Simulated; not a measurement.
# The crystal structure of Li₂PdO₃

Li₂PdO₃, monoclinic, space group C2/m (No. 12); a = 5.175 Å, b = 8.948 Å, c = 5.134 Å and β = 109.7°. Cell and atoms were relaxed with PBE.

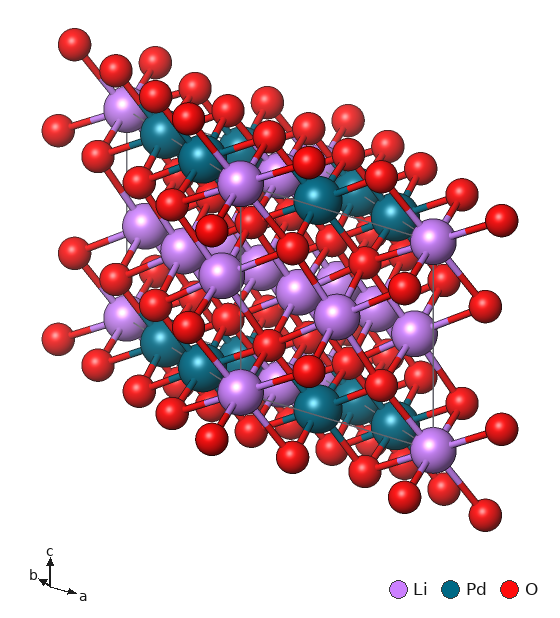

Atoms beyond the cell are drawn where they complete the neighbours of those inside.

## Exercises

1. By how many O atoms is Li surrounded, and in which shape?
2. By how many O atoms is Pd surrounded, and in which shape?
3. And seen from O: to which atoms is it bound?

## Answers

1. Six O, at the corners of an octahedron, 2.08–2.19 Å away.
2. Six O, at the corners of an octahedron, 2.03 Å away.
3. To four Li and two Pd.

Whether Li₂PdO₃ takes this structure at room conditions isn't tested here.

Cost of the run (cell relaxation, PBE, Li2PdO3, 12 atoms, k-mesh 6×6×6, cutoff 420 eV): 50 s of wall time on 1 thread of AMD EPYC 9R45 (Zen 5), shared host.
